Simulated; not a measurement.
# The crystal structure of NiS₂

NiS₂ (space group Pbca, No. 61); a = 5.610 Å, b = 5.620 Å and c = 5.688 Å. This is the relaxed structure, by PBE.

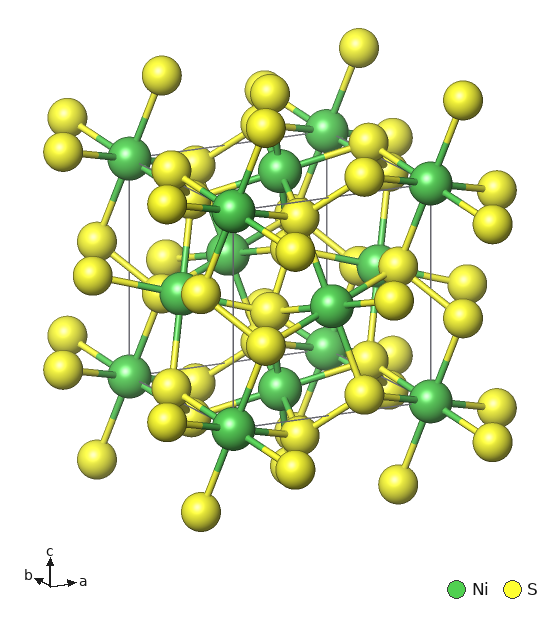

The frame is the conventional cell. Atoms beyond the cell are drawn where they complete the neighbours of those inside.

**By how many S atoms is Ni surrounded, and in which shape?** Six S, at the corners of an octahedron, 2.36–2.40 Å away.

**And seen from S: to which atoms is it bound?** To three Ni and one S.

The run (cell relaxation, PBE, spin-polarised, NiS2, 12 atoms, k-mesh 6×6×6, cutoff 420 eV) took 3.9 min on 8 threads of Arm Neoverse V1, shared host.
